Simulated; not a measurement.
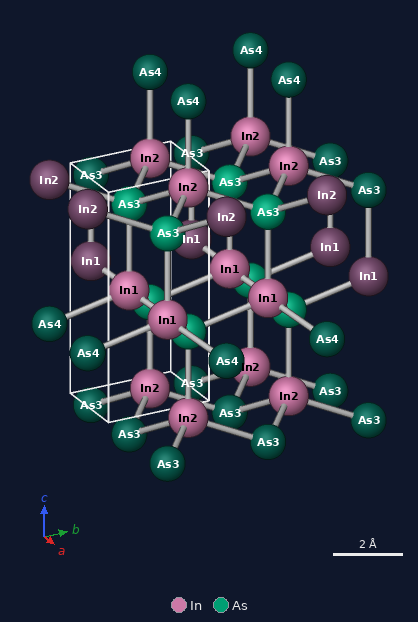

*The input geometry (ball-and-stick view of the cell of the calculation, repeated 2 × 2 × 1, seen slightly off an axis; neighbours outside the cell are drawn fainter; atoms are numbered from 1 in the order of the input).*

# InAs: geometry relaxation

The run: geometry relaxation of InAs (P6₃mc, 4 atoms in the cell). Method and program: DFT PBEsol, scalar-relativistic, plane waves, PAW, no spin polarisation.

The structure derives from a Materials Project entry. Figures and captions count atoms from 1; the log counts them from 0 in places.

The input:
```yaml
crystal:
  lattice:
    - [4.1769115334, 0.0, 0.0]
    - [-2.0884557667, 3.6173114973, 0.0]
    - [0.0, 0.0, 6.8643355677]
  atoms:
    - { symbol: In, position: [0.6666666667, 0.3333333333, 0.5005541629] }
    - { symbol: In, position: [0.3333333333, 0.6666666667, 0.0005541629] }
    - { symbol: As, position: [0.6666666667, 0.3333333333, 0.8749458371] }
    - { symbol: As, position: [0.3333333333, 0.6666666667, 0.3749458371] }
basis:
  ecutwfc: 420
  ecutrho_ratio: 4
kpoints:
  mp_grid: { grid: [12, 12, 6] }
hamiltonian:
  xc: pbesol
scf:
  occupations: { method: gaussian, width: 0.05 }
output:
  forces: true
  stress: true
  eigenvalues: true
relax:
  f_tol: 0.01
  max_steps: 40
  cell: { stress_tol: 0.1, fix: [volume] }
```

Run on 2 threads of Arm Neoverse V1, 24 GiB of memory available, shared host.

Run as:
```bash
dft run input.yaml --threads 2 --pin off --max-ram 5120MiB --backend cpu --events-out ev --progress --plain --runs-dir out
```

What the program printed:
```
Engine: dft, aarch64-unknown-linux-gnu
Pseudopotentials: kind: paw
Pseudopotential: In, paw, valence charge 13, recommended cutoff 420 eV (normal), In.paw
Pseudopotential: As, paw, valence charge 15, recommended cutoff 420 eV (normal), As.paw
Functional definition: PBEsol
  exchange = pbesol_x
  correlation = pbesol_c
Crystal: 4 atoms, lattice volume = 103.715 Å³
Basis set: ecut = 420 eV, 1985 PW (Γ), exchange–correlation on 60×60×96 points (8 copies of the dense FFT grid, shifted against one another)
Bands: 34, of which v1, the nominal top of the filled ones, is band 28 counted from 1 (27 counted from 0)
Symmetry: 12 space group operations
Space group: P63mc (ITA 186), of the structure as read, at distance tolerance 4.7e-5 Å
k-points: 76 of 864 (time reversal used)
Non-local potential: In, projectors of the file, l = 0: 2, l = 1: 2, l = 2: 2, l = 3: 2
Non-local potential: As, projectors of the file, l = 0: 2, l = 1: 2, l = 2: 3, l = 3: 1
PAW form: soft (Blöchl's): semilocal exchange-correlation on the pseudo side does not see the compensation charge
PAW frozen core: In, regenerated for the run's functional, and the local potential with it (the file was generated under x = pbe(κ = 0.804, μ = 0.2195149727645171), c = pbe(β = 0.06672455060314922))
PAW frozen core: As, regenerated for the run's functional, and the local potential with it (the file was generated under x = pbe(κ = 0.804, μ = 0.2195149727645171), c = pbe(β = 0.06672455060314922))
PAW one-centre angular grid: In, 590 points (default); XC on 64 Gauss nodes
PAW one-centre angular grid: As, 590 points (default); XC on 64 Gauss nodes
Initial density: superposition of atomic densities (neutral atoms: chi_scale 0, normalization atom), corrected by the library's trained network
Initial wavefunctions: pseudopotential atomic-orbital guess
Functional: x = pbesol(κ = 0.804, μ = 0.12345679012345678), c = pbesol(β = 0.046)
SCF iter   1: F=—  HF=-20677.490274 eV  |F-HF|=—  |Δ(HF+E_count)|=         —  Δρ=4.38e-3  dr2=2.78e-2  ethr=1.77e-3  ⟨swp⟩=6.5  Hψ=11362  notcnv=0
preconditioner: auto → Resta (q_TF=auto, 2.462 Å⁻¹)  ε∞=3.4  [insulator: Δε(μ)=0.069 eV  Ē_g=14.152 eV  σ=0.050 eV  W_gap=0.65  n_scr=22 (ndim 8)  ℏωp=21.9 eV  f_vac=0.080  D(μ)=0.05/eV (n_scr^D=0)  ε∞_Penn≈3.4]
SCF iter   2: F=—  HF=-20677.480985 eV  |F-HF|=—  |Δ(HF+E_count)|=   9.29e-3  Δρ=1.79e-3  dr2=5.26e-3  ethr=4.97e-5  ⟨swp⟩=3.0  Hψ=5663  notcnv=0  defer=114
SCF iter   3: F=—  HF=-20677.479670 eV  |F-HF|=—  |Δ(HF+E_count)|=   1.31e-3  Δρ=4.78e-4  dr2=4.20e-4  ethr=9.39e-6  ⟨swp⟩=2.4  Hψ=3313  notcnv=0  defer=114
SCF iter   4: F=—  HF=-20677.479698 eV  |F-HF|=—  |Δ(HF+E_count)|=   2.79e-5  Δρ=1.98e-4  dr2=5.70e-5  ethr=7.49e-7  ⟨swp⟩=2.2  Hψ=3279  notcnv=0  defer=114
SCF iter   5: F=—  HF=-20677.479740 eV  |F-HF|=—  |Δ(HF+E_count)|=   4.23e-5  Δρ=4.87e-5  dr2=3.09e-6  ethr=1.02e-7  ⟨swp⟩=2.0  Hψ=4568  notcnv=0  defer=114
SCF iter   6: F=—  HF=-20677.479743 eV  |F-HF|=—  |Δ(HF+E_count)|=   2.42e-6  Δρ=1.53e-5  dr2=2.44e-7  ethr=5.52e-9  ⟨swp⟩=2.0  Hψ=4599  notcnv=0  defer=114
SCF iter   7: F=-20677.479743 eV  HF=-20677.479743 eV  |F-HF|=1.13e-8  |Δ(HF+E_count)|=   4.55e-7  Δρ=2.96e-6  dr2=1.30e-8  ethr=1.79e-10  ⟨swp⟩=8.8  Hψ=10951  notcnv=0
SCF 1 converged in 7 iterations: F = -20677.479743 eV  dr2 = 1.30e-8
  greatest PAW one-centre occupation: 0.999 electrons in one spin orbital (limit 2), on the As atom at site 3 (counted from 0), in its partial waves of l = 2
relax step   1: F+E_penalty+E_count = -20677.47974300 eV  Δ(F+E_penalty+E_count) = +0.000e0 eV  max|allowed force component| = 2.094e-2 eV/Å  Δτ_max = 0.0000 Å  P = +5.610 GPa  Ω = 103.715 Å³  fix = [volume]  reactions: volume +5.610 GPa  (7 SCF iters, dr2 threshold 1.00e-7 eV, accepted)
Basis set: ecut = 420 eV, 1997 PW (Γ), exchange–correlation on 60×60×96 points (8 copies of the dense FFT grid, shifted against one another)
Initial density: handed on by an earlier stage of this run
Initial wavefunctions: those handed on with the density
iter 1 solved again at ethr=6.27e-8 eV; its pass at ethr=3.10e-3 eV (dr2=3.51e-5 eV) is discarded
SCF iter   1: F=—  HF=-20677.479854 eV  |F-HF|=—  |Δ(HF+E_count)|=         —  Δρ=2.25e-4  dr2=3.31e-5  ethr=6.27e-8  ⟨swp⟩=3.0  Hψ=12504  notcnv=0
preconditioner: auto → Resta (q_TF=auto, 2.462 Å⁻¹)  ε∞=3.4  [insulator: Δε(μ)=0.082 eV  Ē_g=14.180 eV  σ=0.050 eV  W_gap=0.74  n_scr=22 (ndim 8)  ℏωp=21.9 eV  f_vac=0.069  D(μ)=0.04/eV (n_scr^D=0)  ε∞_Penn≈3.4]
SCF iter   2: F=—  HF=-20677.479852 eV  |F-HF|=—  |Δ(HF+E_count)|=   2.45e-6  Δρ=1.12e-4  dr2=9.86e-6  ethr=5.91e-8  ⟨swp⟩=1.6  Hψ=3465  notcnv=0
SCF iter   3: F=—  HF=-20677.479848 eV  |F-HF|=—  |Δ(HF+E_count)|=   3.60e-6  Δρ=1.48e-5  dr2=2.78e-7  ethr=1.76e-8  ⟨swp⟩=2.0  Hψ=3168  notcnv=0
SCF iter   4: F=-20677.479848 eV  HF=-20677.479848 eV  |F-HF|=5.71e-9  |Δ(HF+E_count)|=   2.19e-8  Δρ=3.87e-6  dr2=1.73e-8  ethr=4.89e-11  ⟨swp⟩=5.6  Hψ=10299  notcnv=0
SCF 2 converged in 4 iterations: F = -20677.479848 eV  dr2 = 1.73e-8
  greatest PAW one-centre occupation: 0.999 electrons in one spin orbital (limit 2), on the As atom at site 2 (counted from 0), in its partial waves of l = 2
relax step   2: F+E_penalty+E_count = -20677.47984806 eV  Δ(F+E_penalty+E_count) = -1.051e-4 eV  max|allowed force component| = 4.159e-3 eV/Å  Δτ_max = 0.0029 Å  P = +5.605 GPa  Ω = 103.715 Å³  energy of the carried Pulay correction = +7.455e-18 eV  fix = [volume]  reactions: volume +5.605 GPa  (4 SCF iters, dr2 threshold 2.74e-8 eV, accepted)
Initial wavefunctions: pseudopotential atomic-orbital guess (no wavefunctions were taken with the density)
iter 1 solved again at ethr=4.81e-8 eV; its pass at ethr=3.10e-3 eV (dr2=2.69e-5 eV) is discarded
SCF iter   1: F=—  HF=-20677.479838 eV  |F-HF|=—  |Δ(HF+E_count)|=         —  Δρ=5.21e-6  dr2=1.82e-8  ethr=4.81e-8  ⟨swp⟩=3.0  Hψ=17152  notcnv=0
preconditioner: auto → Resta (q_TF=auto, 2.462 Å⁻¹)  ε∞=3.4  [insulator: Δε(μ)=0.081 eV  Ē_g=14.180 eV  σ=0.050 eV  W_gap=0.74  n_scr=22 (ndim 8)  ℏωp=21.9 eV  f_vac=0.069  D(μ)=0.04/eV (n_scr^D=0)  ε∞_Penn≈3.4]
SCF iter   2: F=—  HF=-20677.479845 eV  |F-HF|=—  |Δ(HF+E_count)|=   6.82e-6  Δρ=2.95e-6  dr2=7.76e-9  ethr=3.24e-11  ⟨swp⟩=2.8  Hψ=4930  notcnv=0
SCF iter   3: F=—  HF=-20677.479845 eV  |F-HF|=—  |Δ(HF+E_count)|=   2.23e-8  Δρ=5.09e-7  dr2=3.74e-10  ethr=1.39e-11  ⟨swp⟩=2.0  Hψ=3167  notcnv=0
SCF iter   4: F=-20677.479845 eV  HF=-20677.479845 eV  |F-HF|=1.60e-10  |Δ(HF+E_count)|=  2.07e-10  Δρ=2.41e-7  dr2=3.38e-11  ethr=1.00e-12  ⟨swp⟩=5.2  Hψ=10574  notcnv=0
SCF 3 converged in 4 iterations: F = -20677.479845 eV  dr2 = 3.38e-11
relax step   3: F+E_penalty+E_count = -20677.47984492 eV  Δ(F+E_penalty+E_count) = +3.142e-6 eV  max|allowed force component| = 4.144e-3 eV/Å  Δτ_max = 0.0000 Å  P = +5.605 GPa  Ω = 103.715 Å³  fix = [volume]  reactions: volume +5.605 GPa  stress off target by 1.25e-3 GPa on what of the cell is left free  SCF on the basis re-selected at this cell (its energy is not comparable with the rows above)  (4 SCF iters)
```

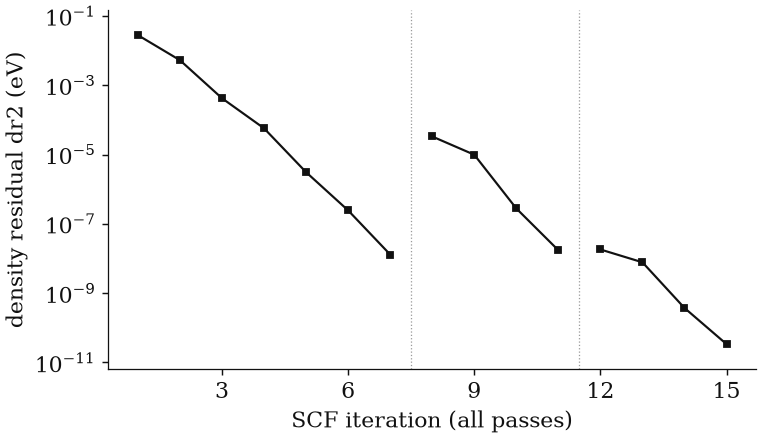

*Convergence of the self-consistent field: density residual dr2 against the SCF iteration. The dotted lines part the SCF passes of the relaxation: geometry steps, rejected trials and re-solves on a re-selected basis.*

The passes take 7, 4 and 4 iterations.

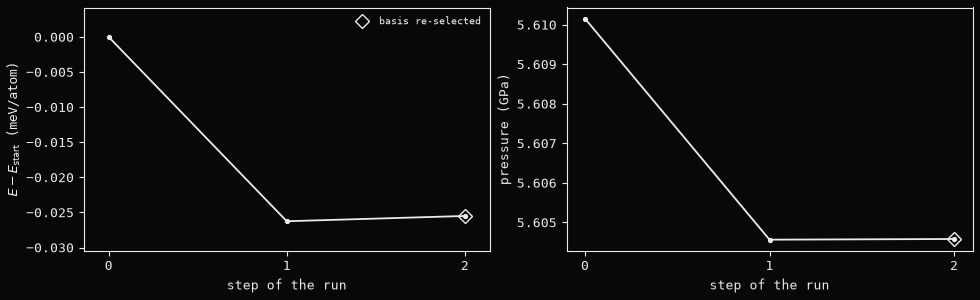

*Progress of the relaxation, step by step (the first geometry is step 0 here and step 1 in the log).*

Over 1 geometry step the energy falls by next to nothing (0.0 meV per atom). The largest force component goes from 0.021 to 0.0041 eV/Å. The pressure goes from 5.61 to 5.60 GPa. The atoms keep their places relative to the cell (all moves are under 0.005 Å). The space group stays P6_3mc (No. 186). A last SCF at the same geometry on a re-selected plane-wave basis shifts the energy by +0.0 meV per atom. (Atoms are counted from 1 in the order of the input.)

```
basis re-selected at this cell: Δ(F+E_penalty+E_count) = +3.142e-6 eV, ΔP = +0.000 GPa vs the last step (what re-selecting the basis moved, of the pressure what is left beyond the Pulay correction that the steps carried, after the strain that the cell walked since its last selection, with what the two solves' SCF thresholds leave and, on support functions, any second-order correction that the steps lacked; it is no measure of the basis error at this ecutwfc). This SCF's stress stands 1.25e-3 GPa from its target on what of the cell is left free (relax.cell.stress_tol is 1.00e-1 GPa) and its largest allowed force component is 4.14e-3 eV/Å (relax.f_tol is 1.00e-2 eV/Å): within both
SCF converged after 4 iterations
Free energy (F): -20677.479845 eV
Harris-Foulkes:  -20677.479845 eV  (|F-HF|=1.60e-10)
Internal energy: -20677.479798 eV  (E = F + TS)
E sigma→0 (E₀):  -20677.479821 eV
Entropy (-TS):   -0.000047 eV (-0.012 meV/atom)
Fermi energy:    8.707855 eV
--- Per-component energies (eV) ---
  E_band       = -589.485314
  E_kinetic    = 698.621019
  E_local      = -6396.492850  (includes V_loc(G=0)·N_el)
  E_nonlocal   = -599.240222
  E_hartree    = 3107.160079
  E_xc         = -586.075077
  E_vxc        = -360.703872  (∫ρ·V_xc dr)
  E_paw        = -11755.714897  (= ΣΔE_a)
  E_vpaw       = -145.989520  (= ΣTr[D̂ρ^β])
  E_aug_tail   = 0.000065  (compensation charges beyond the density's cutoff)
  E_ewald      = -5148.142577
  E_core_change = 2.404662  (= ΣΔE_core)
  E_smearing   = -0.000047  (= −TS)
  E_closure    = -0.000000  (closes the sum)
  Σ components = -20677.479845   (vs F -20677.479845, Δ=0.00e0)
--- Forces (eV/Å), atoms counted from 1 ---
  atom   1  In    -0.00000000     0.00000000    -0.00414463
  atom   2  In    -0.00000000    -0.00000000    -0.00414463
  atom   3  As     0.00000000     0.00000000     0.00414395
  atom   4  As     0.00000000    -0.00000000     0.00414395
  max |Σ_I F_I| component: 1.35e-6 eV/Å
--- Stress (GPa, compression-positive) ---
        5.603956       0.000000      -0.000000
        0.000000       5.603956       0.000000
       -0.000000       0.000000       5.605833
  P = ⅓ Tr σ = 5.6046 GPa (56.046 kbar)
--- Band table (eV; the first three rows and the last of 76) ---
  k-point 0: bands = ["-26.4997", "-26.4995", "-26.4965", "-26.4965", "-26.4965", "-26.4965", "-26.4870", "-26.4870", "-26.4865", "-26.4865", "-6.0603", "-5.8952", "-5.8879", "-5.8879", "-5.8620", "-5.8620", "-5.7515", "-5.7515", "-5.7229", "-5.7229", "-3.7408", "-2.0500", "2.4222", "7.4954", "7.4954", "8.4894", "8.6598", "8.6598", "8.7410", "9.4382", "12.3793", "12.3793", "12.6837", "14.0533"]
  k-point 1: bands = ["-26.4996", "-26.4995", "-26.4965", "-26.4965", "-26.4965", "-26.4965", "-26.4869", "-26.4869", "-26.4865", "-26.4865", "-6.0504", "-5.9078", "-5.8865", "-5.8865", "-5.8642", "-5.8642", "-5.7492", "-5.7492", "-5.7245", "-5.7245", "-3.6596", "-2.2248", "2.7412", "7.3046", "7.5589", "7.5589", "8.5608", "8.5608", "9.5118", "9.7314", "12.4642", "12.4642", "12.5647", "13.8792"]
  k-point 2: bands = ["-26.4996", "-26.4995", "-26.4965", "-26.4965", "-26.4965", "-26.4965", "-26.4868", "-26.4868", "-26.4866", "-26.4866", "-6.0225", "-5.9406", "-5.8826", "-5.8826", "-5.8697", "-5.8697", "-5.7433", "-5.7433", "-5.7290", "-5.7290", "-3.4244", "-2.6250", "3.5674", "5.9709", "7.7401", "7.7401", "8.3115", "8.3115", "9.7251", "10.2158", "12.7027", "12.7027", "12.8221", "13.4859"]
  k-point 75: bands = ["-26.4992", "-26.4992", "-26.4965", "-26.4965", "-26.4965", "-26.4965", "-26.4866", "-26.4866", "-26.4865", "-26.4865", "-6.0906", "-6.0906", "-5.8305", "-5.8305", "-5.8265", "-5.8265", "-5.7437", "-5.7437", "-5.7411", "-5.7411", "-1.5382", "-1.5382", "2.5331", "2.5331", "5.0576", "5.0576", "6.9875", "6.9875", "10.8024", "10.8024", "13.1008", "13.1008", "14.3872", "14.3872"]
--- Relaxed structure (2 steps of the walk, 2 accepted, 1 SCFs on fresh bases) ---
  F+E_penalty+E_count = -20677.47984492 eV   max|allowed force component| = 4.144e-3 eV/Å   (the final SCF, on the basis selected at the relaxed cell)
  cell:  # Å, volume = 103.7146 Å³
    - [4.173890129604566, 0.0, -7.134079702354863e-36]
    - [-2.086945064802283, 3.614694884842678, 3.5670398511774316e-36]
    - [-1.1724145137379742e-35, 0.0, 6.874277102136533]
  atoms:
    - { symbol: In, position: [0.6666666666666667, 0.33333333333333337, 0.500974718606229] }
    - { symbol: In, position: [0.33333333333333337, 0.6666666666666667, 0.0009747186062290925] }
    - { symbol: As, position: [0.6666666666666667, 0.33333333333333337, 0.8745252813937708] }
    - { symbol: As, position: [0.33333333333333337, 0.6666666666666667, 0.3745252813937709] }
```

Trajectory as extended XYZ (Å, eV, eV/Å), 3 frames, from step=1 to step=3:
```
4
Lattice="4.1769 0.0000 0.0000 -2.0885 3.6173 0.0000 0.0000 0.0000 6.8643" Properties=species:S:1:pos:R:3:forces:R:3 step=1 energy=-20677.47974 pressure_GPa=5.61
In    2.0885    1.2058    3.4360    0.0000   0.0000   0.0209
In    0.0000    2.4115    0.0038    0.0000   0.0000   0.0209
As    2.0885    1.2058    6.0059    0.0000   0.0000  -0.0209
As    0.0000    2.4115    2.5738    0.0000   0.0000  -0.0209
4
Lattice="4.1739 0.0000 0.0000 -2.0869 3.6147 0.0000 0.0000 0.0000 6.8743" Properties=species:S:1:pos:R:3:forces:R:3 step=2 energy=-20677.47985 pressure_GPa=5.60
In    2.0869    1.2049    3.4438    0.0000   0.0000  -0.0042
In    0.0000    2.4098    0.0067    0.0000   0.0000  -0.0042
As    2.0869    1.2049    6.0117    0.0000   0.0000   0.0042
As    0.0000    2.4098    2.5746    0.0000   0.0000   0.0042
4
Lattice="4.1739 0.0000 0.0000 -2.0869 3.6147 0.0000 0.0000 0.0000 6.8743" Properties=species:S:1:pos:R:3:forces:R:3 step=3 energy=-20677.47985 pressure_GPa=5.60
In    2.0869    1.2049    3.4438    0.0000   0.0000  -0.0041
In    0.0000    2.4098    0.0067    0.0000   0.0000  -0.0041
As    2.0869    1.2049    6.0117    0.0000   0.0000   0.0041
As    0.0000    2.4098    2.5746    0.0000   0.0000   0.0041
```

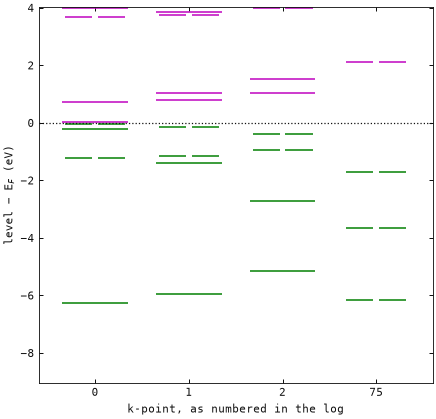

*Kohn–Sham levels near the Fermi level (dotted) at the few k-points that the log prints; levels within 0.02 eV of each other stand side by side.*

Among these points the highest filled and lowest empty levels are 0.08 eV apart, which is the gap on the mesh.

Key numbers:

- outcome: converged
- space group (tolerance 0.01 Å): P6₃mc (186)
- electrons treated: 56
- free energy: −20677.4798 eV
- Fermi energy: 8.708 eV
- gap on the k-point mesh: 0.08 eV
- pressure: 5.60 GPa
- final volume: 103.71 Å³
- largest force (length of the vector) at the end: 0.004 eV/Å
- final cell: a = 4.174 Å, b = 4.174 Å, c = 6.874 Å, α = 90.00°, β = 90.00°, γ = 120.00°
- wall time: 41 s (CPU time 81 s)
- peak memory: 0.49 GiB

Notes:

The cell is under a pressure of 5.6 GPa at this level, so it is not at its equilibrium volume.
